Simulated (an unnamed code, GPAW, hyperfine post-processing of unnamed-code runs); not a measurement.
# Identifying a paramagnetic centre in HfO2

A crystal of HfO2 holds a paramagnetic centre. Its spectra are simulated from first-principles parameters (PBE).

Powder spectrum at 9.5 GHz, first derivative, Gaussian lines 0.29 mT wide from peak to peak, natural isotopes.

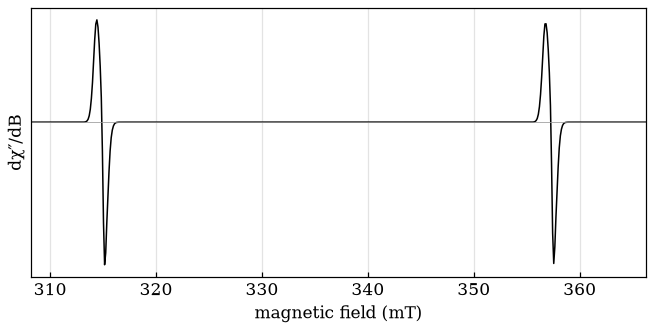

Simulated EPR spectrum at 9.5 GHz.

Extrema, weak ones left out (mT: height): 314.4: +0.72, 315.1: -1.00, 356.8: +0.69, 357.6: -0.99.

Powder spectrum at 130 GHz, first derivative, Gaussian lines 1 mT wide from peak to peak, natural isotopes.

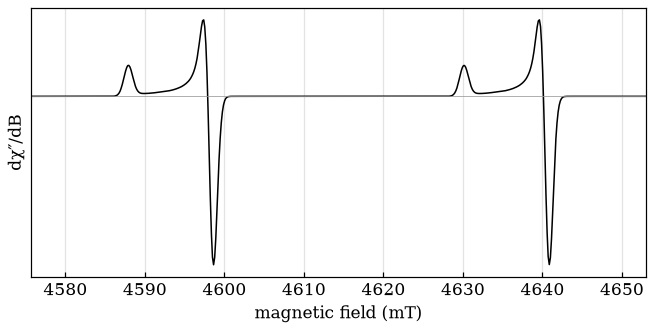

Simulated EPR spectrum at 130 GHz.

Extrema, weak ones left out (mT: height): 4588.0: +0.18, 4597.4: +0.45, 4598.6: -1.00, 4630.2: +0.18, 4639.6: +0.45, 4640.9: -1.00.

ENDOR resolves, among others, these couplings (principal values, MHz): 1 × ¹H: 1188.2, 1188.3, 1190.5; 4 × ¹⁷⁷Hf: -3.3, -2.9, -2.7; 2 × ¹⁷⁷Hf: -1.0, -0.7, 0.1.

Q: Which defect is it, and what is its spin Hamiltonian?

The model behind the spectra: interstitial H atom, neutral cell (nearest atoms: 8 O + 6 Hf at 2.17 to 2.59 Å), S = 1/2, g = ⊥ 2.0106, ∥ 2.0152. The widest splitting, about 42 mT, comes from 1 × ¹H (I = 1/2), which makes 2 lines. Other centres could give a similar pattern.

Measured cost of this study's runs, whether or not they are used above (PBE, spin-polarised, Hf8HO16, 25 atoms), on shared hosts:

| program | run | k-mesh | cutoff | hardware | wall time |
| --- | --- | --- | --- | --- | --- |
| unnamed code | relaxation of atoms and fields at the nuclei | 2×2×2 | 420 eV | 4 threads of Intel Xeon Platinum 8488C (Sapphire Rapids) | 33 s |
| unnamed code | SCF and fields at the nuclei | 2×2×2 | 420 eV | 4 threads of Intel Xeon Platinum 8488C (Sapphire Rapids) | 16 s |

[Hosts, paths, dates, database ids (printed as entryN), source tags and the programs' standing remarks are cut or masked in the printed files.]
